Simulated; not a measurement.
# Y (P6_3/mmc, 2 atoms in the cell): pressure against volume, fitted and tested on a withheld row

System: Y (P6_3/mmc, 2 atoms in the cell), 2 Y in the cell. From the study “Phonons of Y (P6_3/mmc, 2 atoms in the cell) against volume”.

Method: DFT PBEsol, scalar-relativistic, plane waves, PAW; PAW set soft_1. Settings shared by all rows: cutoff 420 eV, 15×15×8 k-mesh. The PAW files were made for PBE; the program adapts parts of them to the functional of the run, but their partial waves stay those of PBE, an approximation that was not tested in this session. Only the zone centre was solved, so an instability at another wavevector cannot show here.

Each row is one cell with its response, relaxed at fixed volume as far as symmetry leaves anything free; energies are extrapolated to zero smearing, and E0 is that at rest; shape and atoms are relaxed in each cell where symmetry leaves them free; all runs use 15×15×8 k points and Methfessel-Paxton smearing of 0.2 eV.

The table, with one value held back:

| volume (Å³/atom) | pressure (GPa) |
| --- | --- |
| 28.169 | 5.153 |
| 28.795 | ? |
| 29.421 | 2.857 |
| 30.047 | 1.835 |
| 30.673 | 0.885 |
| 30.986 | 0.435 |
| 31.299 | 0.001 |
| 31.925 | -0.818 |
| 32.551 | -1.578 |
| 33.177 | -2.280 |

Fit the rows given and predict the pressure at volume = 28.795 Å³/atom.

**Law.** The bulk modulus is B = −dP/d ln V, and it changes with volume, so the pressure is fitted as a parabola in u = ln(V/30.986). In symbols, P = c0 + c1 u + c2 u², with pressure in GPa.

**Fit.** Least squares on 9 rows gives c0 = 0.43312, c1 = -43.7733 and c2 = 59.9719.

| volume (Å³/atom) | u | computed | fit | computed − fit |
| --- | --- | --- | --- | --- |
| 28.169 | -0.095313 | 5.153 | 5.1501 | 0.0029 |
| 29.421 | -0.051827 | 2.857 | 2.8628 | -0.0058 |
| 30.047 | -0.030773 | 1.835 | 1.8369 | -0.0019 |
| 30.673 | -0.010153 | 0.885 | 0.8837 | 0.0013 |
| 30.986 | 0 | 0.435 | 0.4331 | 0.0019 |
| 31.299 | 0.010051 | 0.001 | -0.0008 | 0.0018 |
| 31.925 | 0.029854 | -0.818 | -0.8202 | 0.0022 |
| 32.551 | 0.049273 | -1.578 | -1.5781 | 0.0001 |
| 33.177 | 0.068321 | -2.280 | -2.2776 | -0.0024 |

At V = 30.986, where u = 0, the slope gives B = −dP/d ln V = 43.8 GPa. The fit crosses zero pressure at u = 0.01, V = 31.3 Å³/atom.

**Prediction.** At volume = 28.795 Å³/atom, u = -0.073334, so the law predicts 3.9657 GPa. The computed value is 3.960 GPa, 0.0057 below the prediction (0.1 % of it). The row lies between fitted rows, so this is an interpolation. The miss is 2.1 times the rms residual of the fit, 0.0027.

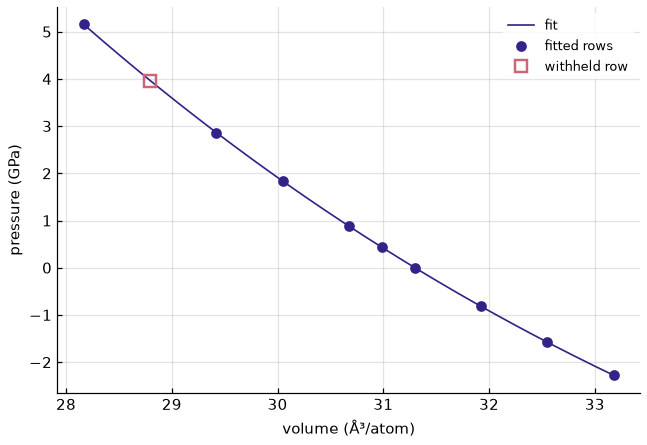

The rows, the fitted law and the withheld row.

Measured cost of this study's runs, whether or not they are used above (PBEsol, Y, 2 atoms, k-mesh 15×15×8, cutoff 420 eV), all on 4 threads of Intel Xeon Platinum 8581C at 2.30GHz (Emerald Rapids), shared host:

| run | runs | wall time |
| --- | --- | --- |
| cell relaxation | 11 | 2.2 to 4.2 s each |
| DFPT phonons | 10 | 10 to 13 s each |

[Hosts, paths, dates, database ids (printed as entryN), source tags and the programs' standing remarks are cut or masked in the printed files.]
